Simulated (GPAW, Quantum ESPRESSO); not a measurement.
The O K edge of atom 3 in LaGaO3 (Pm-3m), with 2 Ga at 1.96 Å (linear, site symmetry 4/mmm), was computed in 2 ways: full core hole (charged cell) and no core hole. Program and functional: Quantum ESPRESSO XSpectra, LDA, without spin-orbit coupling, Lorentzian half width 0.3 eV up to 4 eV, rising linearly to 2.5 eV at 25 eV; cells of 5 and 10 atoms (the run without a hole in the smaller).

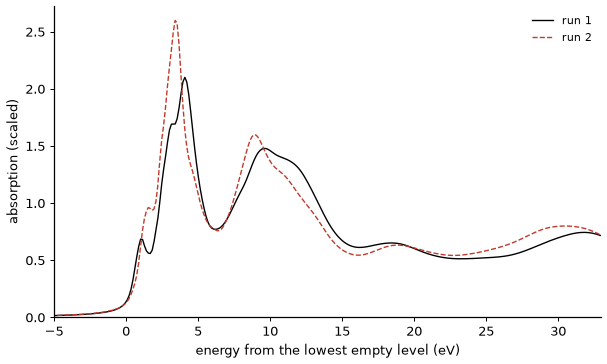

Each run is counted from its own lowest empty level or Fermi level and scaled to a mean of 1 over its first 20 eV. (XSpectra's own axis starts at xe0, in the gap; it has been shifted.)

Question: Which run is which?

Run 1: no core hole (area from −2 to 6 eV 6.8, main maxima 1.0 eV (0.69), 4.1 eV (2.10) and 9.6 eV (1.48)). Run 2: full core hole (charged cell) (area from −2 to 6 eV 7.4, main maxima 3.4 eV (2.60), 8.9 eV (1.60) and 18.9 eV (0.63)). With each curve scaled to its own mean, the area from −2 to 6 eV with the hole is 7.4 against 6.8, and the centre of weight from −1 to 20 eV moves by -0.5 eV (first and strongest maxima below 20 eV: 1.0 eV (0.69), 4.1 eV (2.10) and 9.6 eV (1.48) without the hole, 3.4 eV (2.60), 8.9 eV (1.60) and 18.9 eV (0.63) with it); the shape changes all the same, by 21 % r.m.s.

Measured cost of this study's runs, whether or not they are used above (LDA, LaGaO3, cutoff 75 Ry), on shared hosts:

| program | run | atoms | k-mesh | core hole | hardware | wall time |
| --- | --- | --- | --- | --- | --- | --- |
| Quantum ESPRESSO's pw.x | SCF | 5 | 7×7×7 | – | 4 MPI ranks of Arm Neoverse V1 | 94 s |
| Quantum ESPRESSO's xspectra.x | a stored spectrum broadened anew | 5 | 6×6×6 | – | 1 thread of Arm Neoverse V1 | 4.8 s |
| Quantum ESPRESSO's pw.x | SCF | 10 | 5×5×5 | FCH | 4 MPI ranks of Arm Neoverse V1 | 2 min |
| Quantum ESPRESSO's xspectra.x | a stored spectrum broadened anew | 10 | 6×6×6 | FCH | 1 thread of Arm Neoverse V1 | 5.6 s |

Each time is that of one step. Some steps read the files of earlier runs, which need not all be listed here.

[Hosts, paths, dates, database ids (printed as entryN), source tags and the programs' standing remarks are cut or masked in the printed files.]

[Lists of maxima count a maximum above −3 eV only where it reaches 4 % of the highest in the window and stands out from its surroundings by 2 % of it (1.5 % where it reaches 55 %); shoulders and weaker maxima are passed over, and of the rest the first, up to two pre-edge ones and the few strongest are named.]

[This study's Quantum ESPRESSO runs used version 7.5.]
